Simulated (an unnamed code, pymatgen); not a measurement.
# Which functional gets the lattice constants of NiSb right?

NiSb in the hexagonal space group P6₃/mmc, with a = 3.946 Å and c = 5.148 Å, as measured (Journal of Alloys Compd. 206, 21 (1994)). The cell and the atoms were relaxed at zero pressure with eight functionals in the unnamed code.

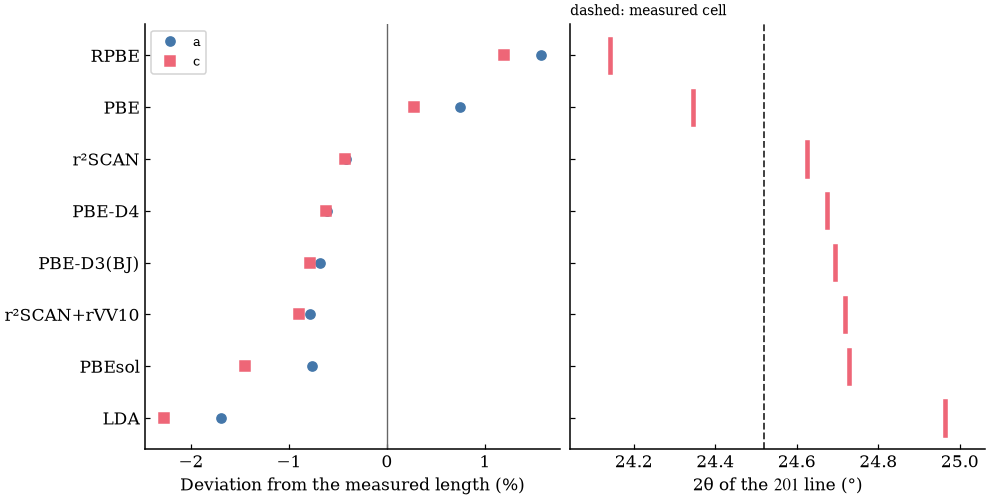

r²SCAN comes closest to the measured volume (−1.3 %); LDA gives the smallest cell (−5.6 %) and RPBE the largest (+4.4 %). LDA, PBEsol and PBE follow in their usual order: LDA binds most strongly, PBE least. The dispersion correction in PBE-D3(BJ) makes the cell's volume 3.8 % smaller than with PBE alone. In a powder pattern that matters: with X-rays of 0.6887 Å the (201) line stands at 24.52° for the measured cell and between 24.14° and 24.96° for the computed ones. The computed cells leave out thermal expansion and zero-point motion, which usually make a real cell slightly larger; the temperature of the measurement isn't recorded.

```
  functional  a (Å)  c (Å)  volume (%)
    measured  3.946  5.148            
         LDA  3.879  5.031        −5.6
      PBEsol  3.916  5.073        −2.9
r²SCAN+rVV10  3.915  5.102        −2.4
  PBE-D3(BJ)  3.919  5.108        −2.1
      PBE-D4  3.922  5.116        −1.8
      r²SCAN  3.929  5.126        −1.3
         PBE  3.975  5.162        +1.8
        RPBE  4.008  5.209        +4.4
```

Run times and hardware (NiSb), all on 4 threads of Arm Neoverse V2, shared host:

| program | run | level | atoms | k-mesh | cutoff | wall time |
| --- | --- | --- | --- | --- | --- | --- |
| pymatgen | X-ray powder pattern | – | – | – | – | 1.6 s |
| unnamed code | cell relaxation | PBE, spin-polarised | 4 | 10×10×7 | 420 eV | 23 s |
| unnamed code | cell relaxation | LDA, spin-polarised | 4 | 10×10×7 | 420 eV | 24 s |
| unnamed code | cell relaxation | PBEsol, spin-polarised | 4 | 10×10×7 | 420 eV | 21 s |
| unnamed code | cell relaxation | PBE-D3(BJ), spin-polarised | 4 | 10×10×7 | 420 eV | 21 s |
| unnamed code | cell relaxation | PBE-D4, spin-polarised | 4 | 10×10×7 | 420 eV | 24 s |
| unnamed code | cell relaxation | RPBE, spin-polarised | 4 | 10×10×7 | 420 eV | 30 s |
| unnamed code | cell relaxation | r2SCAN, spin-polarised | 4 | 10×10×7 | 500 eV | 64 s |
| unnamed code | cell relaxation | r2SCAN+rVV10, spin-polarised | 4 | 10×10×7 | 500 eV | 78 s |
